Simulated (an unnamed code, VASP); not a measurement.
**AlAs: VASP beside the unnamed code**

Aim: how closely do two programs agree when they are given the same cell, functional and k mesh?

Main program and level: unnamed code; plane waves, with VASP 6.6.1 beside it; G0W0 gap at PBE.

**1. Starting point**

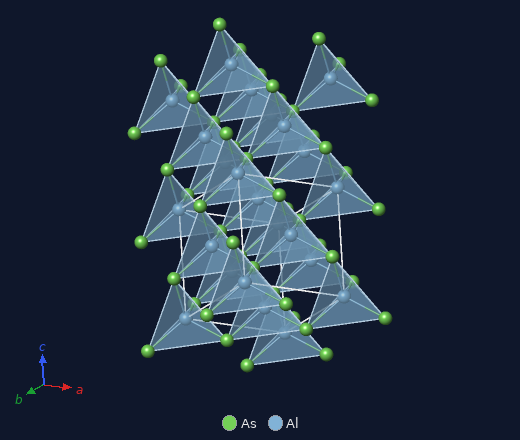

The cell as given, from a free direction (arsenic green, aluminium light blue). 1×1×2 cells are drawn. This picture shows the conventional cell, with its axes. Some periodic images of atoms are drawn too.

Structure file:

```xyz
2
Lattice="0.0000 2.8584 2.8584 2.8584 0.0000 2.8584 2.8584 2.8584 0.0000" Properties=species:S:1:pos:R:3 pbc="T T T"
As    4.2876    4.2876    4.2876
Al    0.0000    0.0000    0.0000
```

**2. VASP: G0W0 gap, PBE**

Quasiparticle shifts depend on high empty states and on the cores, so they are the hardest test of two PAW sets.

Lines of VASP's logs that name or quote its potential files are left out.

File INCAR:

```
SYSTEM = AlAs
PREC = Accurate
ENCUT = 300
ISMEAR = 0
SIGMA = 0.01
LREAL = .FALSE.
GGA = PE
NBANDS = 192
ALGO = EVGW0
NELMGW = 1
ENCUTGW = 150
NOMEGA = 48
PRECFOCK = Fast
NBANDSGW = 16
LWAVE = .FALSE.
LCHARG = .FALSE.
```

File POSCAR:

```
AlAs
1.0
    0.0000000000      2.8584255850      2.8584255850
    2.8584255850      0.0000000000      2.8584255850
    2.8584255850      2.8584255850      0.0000000000
As Al
1 1
Direct
    0.7500000000      0.7500000000      0.7500000000
    0.0000000000      0.0000000000      0.0000000000
```

File KPOINTS:

```
Automatic mesh
0
Gamma
6 6 6
0 0 0
```

Potentials, in the order of the species: As_GW and Al_GW (PBE family, release 64).

Launch:

```
$ mpirun -np 8 vasp_std
```

Numbers of over 12 decimals in the logs are rounded to 6 here.

Log:

```text
[banner, memory and clock lines left out]
running    8 mpi-ranks, on    1 nodes
 distrk:  each k-point on    8 cores,    1 groups
 distr:  one band on    1 cores,    8 groups

 POSCAR found type information on POSCAR AsAl
 POSCAR found :  2 types and       2 ions
|                                                                             |
|           W    W    AA    RRRRR   N    N  II  N    N   GGGG   !!!           |
|           W    W   A  A   R    R  NN   N  II  NN   N  G    G  !!!           |
|           W    W  A    A  R    R  N N  N  II  N N  N  G       !!!           |
|           W WW W  AAAAAA  RRRRR   N  N N  II  N  N N  G  GGG   !            |
|           WW  WW  A    A  R   R   N   NN  II  N   NN  G    G                |
|           W    W  A    A  R    R  N    N  II  N    N   GGGG   !!!           |
|                                                                             |
|     For optimal performance we recommend to set                             |
|       NCORE = 2 up to number-of-cores-per-socket                            |
|     NCORE specifies how many cores store one orbital (NPAR=cpu/NCORE).      |
|     This setting can greatly improve the performance of VASP for DFT.       |
|     The default, NCORE=1 might be grossly inefficient on modern             |
|     multi-core architectures or massively parallel machines. Do your        |
|     Unfortunately you need to use the default for GW and RPA                |
|     calculations (for HF NCORE is supported but not extensively tested      |
|     yet).                                                                   |
|                                                                             |

|                                                                             |
|           W    W    AA    RRRRR   N    N  II  N    N   GGGG   !!!           |
|           W    W   A  A   R    R  NN   N  II  NN   N  G    G  !!!           |
|           W    W  A    A  R    R  N N  N  II  N N  N  G       !!!           |
|           W WW W  AAAAAA  RRRRR   N  N N  II  N  N N  G  GGG   !            |
|           WW  WW  A    A  R   R   N   NN  II  N   NN  G    G                |
|           W    W  A    A  R    R  N    N  II  N    N   GGGG   !!!           |
|                                                                             |
|     The default for ENCUTGWSOFT is different in this version of VASP.       |
|     please manually set ENCUTGWSOFT =150 in the INCAR file.                 |
|                                                                             |

 LDA part: xc-table for (Slater+PW92), standard interpolation
 found WAVECAR, reading the header
 POSCAR, INCAR and KPOINTS ok, starting setup
 FFT: planning ... GRIDC
 FFT: planning ... GRID_SOFT
 FFT: planning ... GRID
 reading WAVECAR
 the WAVECAR file was read successfully
 initial charge from wavefunction

 The Fermi energy was updated, please check that it is located mid-gap
 values below the HOMO (VB) or above the LUMO (CB) will cause erroneous energies
 E-fermi :   3.9372

 calculate exact exchange contribution
 the WAVEDER file was read successfully
energies w=
    0.000    0.000    0.570    0.000    1.138    0.000    1.702    0.000
    2.259    0.000    2.808    0.000    3.348    0.000    3.878    0.000
    4.398    0.000    4.909    0.000    5.411    0.000    5.904    0.000
    6.391    0.000    6.871    0.000    7.348    0.000    7.821    0.000
    8.294    0.000    8.768    0.000    9.246    0.000    9.728    0.000
   10.219    0.000   10.720    0.000   11.234    0.000   11.765    0.000
   12.317    0.000   12.894    0.000   13.500    0.000   14.142    0.000
   14.826    0.000   15.560    0.000   16.356    0.000   17.224    0.000
   18.179    0.000   19.242    0.000   20.436    0.000   21.792    0.000
   23.353    0.000   25.176    0.000   27.336    0.000   29.946    0.000
   33.168    0.000   37.251    0.000   42.592    0.000   49.878    0.000
   60.394    0.000   76.854    0.000  106.180    0.000  172.782    0.000
 responsefunction array rank=     208
 LDA part: xc-table for (Slater+PW92), standard interpolation

 allocating   6 responsefunctions rank=   208
 shmem allocating  48 responsefunctions rank=   208
 response function shared by NCSHMEM nodes    1
 Doing            6  frequencies on each core in blocks of           48
NQ=   1    0.0000    0.0000    0.0000,
|.........|.........|.........|.........|.........|.........|.........|.........
 performed        423000 updates of chi_q(r,r)
 total number of BLAS operations        110.91 Gflops
NQ=   2    0.1667    0.0000    0.0000,
|.........|.........|.........|.........|.........|.........|.........|.........
 performed       1263000 updates of chi_q(r,r)
 total number of BLAS operations        338.68 Gflops
NQ=   3    0.3333    0.0000    0.0000,
|.........|.........|.........|.........|.........|.........|.........|.........
 performed       2103000 updates of chi_q(r,r)
 total number of BLAS operations        602.43 Gflops
NQ=   4    0.5000    0.0000    0.0000,
|.........|.........|.........|.........|.........|.........|.........|.........
 performed       2796000 updates of chi_q(r,r)
 total number of BLAS operations        782.19 Gflops
NQ=   5    0.1667    0.1667    0.0000,
|.........|.........|.........|.........|.........|.........|.........|.........
 performed       3636000 updates of chi_q(r,r)
 total number of BLAS operations       1014.94 Gflops
NQ=   6    0.3333    0.1667    0.0000,
|.........|.........|.........|.........|.........|.........|.........|.........
 performed       5005000 updates of chi_q(r,r)
 total number of BLAS operations       1431.49 Gflops
NQ=   7    0.5000    0.1667    0.0000,
|.........|.........|.........|.........|.........|.........|.........|.........
 performed       6374000 updates of chi_q(r,r)
 total number of BLAS operations       1826.96 Gflops
NQ=   8   -0.3333    0.1667    0.0000,
|.........|.........|.........|.........|.........|.........|.........|.........
 performed       7743000 updates of chi_q(r,r)
 total number of BLAS operations       2252.10 Gflops
NQ=   9   -0.1667    0.1667    0.0000,
|.........|.........|.........|.........|.........|.........|.........|.........
 performed       8915000 updates of chi_q(r,r)
 total number of BLAS operations       2627.38 Gflops
NQ=  10    0.3333    0.3333    0.0000,
|.........|.........|.........|.........|.........|.........|.........|.........
 performed       9755000 updates of chi_q(r,r)
 total number of BLAS operations       2901.89 Gflops
NQ=  11    0.5000    0.3333    0.0000,
|.........|.........|.........|.........|.........|.........|.........|.........
 performed      11124000 updates of chi_q(r,r)
 total number of BLAS operations       3322.73 Gflops
NQ=  12   -0.3333    0.3333    0.0000,
|.........|.........|.........|.........|.........|.........|.........|.........
 performed      12296000 updates of chi_q(r,r)
 total number of BLAS operations       3647.31 Gflops
NQ=  13    0.5000    0.5000    0.0000,
|.........|.........|.........|.........|.........|.........|.........|.........
 performed      12903000 updates of chi_q(r,r)
 total number of BLAS operations       3822.75 Gflops
NQ=  14    0.5000    0.3333    0.1667,
|.........|.........|.........|.........|.........|.........|.........|.........
 performed      14456000 updates of chi_q(r,r)
 total number of BLAS operations       4319.92 Gflops
NQ=  15   -0.3333    0.3333    0.1667,
|.........|.........|.........|.........|.........|.........|.........|.........
 performed      15911000 updates of chi_q(r,r)
 total number of BLAS operations       4767.20 Gflops
NQ=  16   -0.3333    0.5000    0.1667,
|.........|.........|.........|.........|.........|.........|.........|.........
 performed      17089000 updates of chi_q(r,r)
 total number of BLAS operations       5152.02 Gflops
 resolving degeneracies of screened two electron integrals

 calculate QP shifts <psi_nk| G(iteration)W_0 |psi_nk>: iteration 1
 entering main loop
```

Parts of OUTCAR (step 2):

```text
ion  position               nearest neighbor table
   1  0.750  0.750  0.750-   2 2.48   2 2.48   2 2.48   2 2.48
   2  0.000  0.000  0.000-   1 2.48   1 2.48   1 2.48   1 2.48

  LATTYP: Found a face centered cubic cell.
 ALAT       =     5.7168511700

 Subroutine GETGRP returns: Found 24 space group operations
 (whereof 24 operations were pure point group operations)

The static configuration has the point symmetry T_d .

 Found     16 irreducible k-points:

   k-points           NKPTS =     16   k-points in BZ     NKDIM =    216   number of bands    NBANDS=    192

   dimension x,y,z NGX =    24 NGY =   24 NGZ =   24
   dimension x,y,z NGXF=    48 NGYF=   48 NGZF=   48

   ENCUT  =  300.0 eV  22.05 Ry    4.70 a.u.   5.71  5.71  5.71*2*pi/ulx,y,z

   NELECT =       8.0000    total number of electrons

  energy-cutoff  :      300.00
  volume of cell :       46.71
      direct lattice vectors                 reciprocal lattice vectors
     0.000000000  2.858425585  2.858425585    -0.174921468  0.174921468  0.174921468
     2.858425585  0.000000000  2.858425585     0.174921468 -0.174921468  0.174921468
     2.858425585  2.858425585  0.000000000     0.174921468  0.174921468 -0.174921468

 k-points in reciprocal lattice and weights: Automatic mesh
   0.00000000  0.00000000  0.00000000       0.005
   0.16666667  0.00000000  0.00000000       0.037
   0.33333333  0.00000000  0.00000000       0.037
   0.50000000  0.00000000  0.00000000       0.019
   0.16666667  0.16666667  0.00000000       0.028
   0.33333333  0.16666667  0.00000000       0.111
   0.50000000  0.16666667  0.00000000       0.111
  -0.33333333  0.16666667  0.00000000       0.111
  -0.16666667  0.16666667  0.00000000       0.056
[...]
-0.33333333  0.33333333  0.16666667       0.111
  -0.33333333  0.50000000  0.16666667       0.056

 E-fermi :   3.9372

 QP shifts <psi_nk| G(iteration)W_0 |psi_nk>: iteration 1
 for sc-GW calculations column KS-energies equals QP-energies in previous step
 and V_xc(KS)=  KS-energies - (<T + V_ion + V_H > + <T+V_H+V_ion>^1  + <V_x>^1)
 k-point   1 :       0.0000    0.0000    0.0000
  band No.  KS-energies  QP-energies   sigma(KS)   V_xc(KS)     V^pw_x(r,r')   Z            occupation Imag(sigma)
      1      -8.5088      -9.0081     -11.6372     -10.8700     -17.8131       0.6508       2.0000       1.0828
      2       3.1962       2.5675     -12.0334     -11.2096     -12.9864       0.7631       2.0000       0.0473
      3       3.1962       2.5675     -12.0334     -11.2096     -12.9864       0.7631       2.0000       0.0473
      4       3.1962       2.5675     -12.0334     -11.2096     -12.9864       0.7631       2.0000       0.0473
      5       5.0104       5.3739      -9.4300      -9.9011      -5.8541       0.7717       0.0000      -0.0705
      6       7.4293       7.5777      -8.8795      -9.0768      -4.5850       0.7523       0.0000      -0.0910
      7       7.4293       7.5777      -8.8795      -9.0768      -4.5850       0.7523       0.0000      -0.0910
      8       7.4293       7.5777      -8.8795      -9.0768      -4.5850       0.7523       0.0000      -0.0910
    ...

 k-point   2 :       0.1667    0.0000    0.0000
  band No.  KS-energies  QP-energies   sigma(KS)   V_xc(KS)     V^pw_x(r,r')   Z            occupation Imag(sigma)
      1      -8.2508      -8.7470     -11.7042     -10.9515     -17.7757       0.6592       2.0000       1.0478
      2       1.1144       0.5022     -11.2926     -10.4640     -12.8151       0.7389       2.0000       0.0644
      3       2.9401       2.3012     -11.9182     -11.0783     -12.9362       0.7608       2.0000       0.0476
      4       2.9401       2.3012     -11.9182     -11.0783     -12.9362       0.7608       2.0000       0.0476
      5       5.8585       6.1229      -9.2622      -9.6076      -5.4891       0.7654       0.0000      -0.0736
      6       7.8555       8.0082      -8.9690      -9.1733      -4.5397       0.7475       0.0000      -0.0982
      7       7.8555       8.0082      -8.9690      -9.1733      -4.5397       0.7475       0.0000      -0.0982
      8       8.2550       8.4269      -9.4272      -9.6571      -5.0352       0.7477       0.0000      -0.1015
    ...

 k-point   3 :       0.3333    0.0000    0.0000
  band No.  KS-energies  QP-energies   sigma(KS)   V_xc(KS)     V^pw_x(r,r')   Z            occupation Imag(sigma)
      1      -7.6015      -8.0796     -11.9308     -11.2193     -17.7309       0.6719       2.0000       0.9501
      2      -1.2119      -1.8778     -10.8610      -9.9146     -13.5768       0.7036       2.0000       0.1616
      3       2.5488       1.8884     -11.8260     -10.9534     -12.9915       0.7568       2.0000       0.0504
      4       2.5488       1.8884     -11.8260     -10.9534     -12.9915       0.7568       2.0000       0.0504
      5       5.4434       5.6510      -8.9514      -9.2214      -5.2435       0.7690       0.0000      -0.0732
      6       8.0158       8.1438      -8.7101      -8.8809      -4.2489       0.7491       0.0000      -0.1027
      7       8.0158       8.1438      -8.7101      -8.8809      -4.2489       0.7491       0.0000      -0.1027
      8      10.5484      10.6270      -8.9823      -9.0897      -3.8229       0.7316       0.0000      -0.2156
    ...

 k-point   4 :       0.5000    0.0000    0.0000
  band No.  KS-energies  QP-energies   sigma(KS)   V_xc(KS)     V^pw_x(r,r')   Z            occupation Imag(sigma)
      1      -7.1546      -7.6151     -12.1699     -11.4899     -17.7712       0.6773       2.0000       0.8775
      2      -2.2499      -2.9321     -10.5453      -9.5596     -13.8041       0.6922       2.0000       0.2535
      3       2.3905       1.7204     -11.8094     -10.9226     -13.0411       0.7556       2.0000       0.0521
      4       2.3905       1.7204     -11.8094     -10.9226     -13.0411       0.7556       2.0000       0.0521
      5       5.2221       5.4189      -8.9298      -9.1851      -5.2820       0.7707       0.0000      -0.0720
      6       7.8512       7.9620      -8.5495      -8.6967      -4.1526       0.7536       0.0000      -0.1002
      7       7.8512       7.9620      -8.5495      -8.6967      -4.1526       0.7536       0.0000      -0.1002
      8      10.8878      10.7696      -7.6956      -7.5356      -2.4963       0.7389       0.0000      -0.2373
    ...

[... 4 further parts left out ...]
```

[end of part 1 of 2]

[Lines on the potential files, build, host, timing and source positions are cut from VASP's logs without a mark.]

[Logs are printed without paths, hosts, clocks, repeated set-up lines and the standing remarks that a program may print on its own settings, such as how far it seeks lower states.]

[Hosts, paths, dates, database ids (printed as entryN), source tags and the programs' standing remarks are cut or masked in the printed files.]
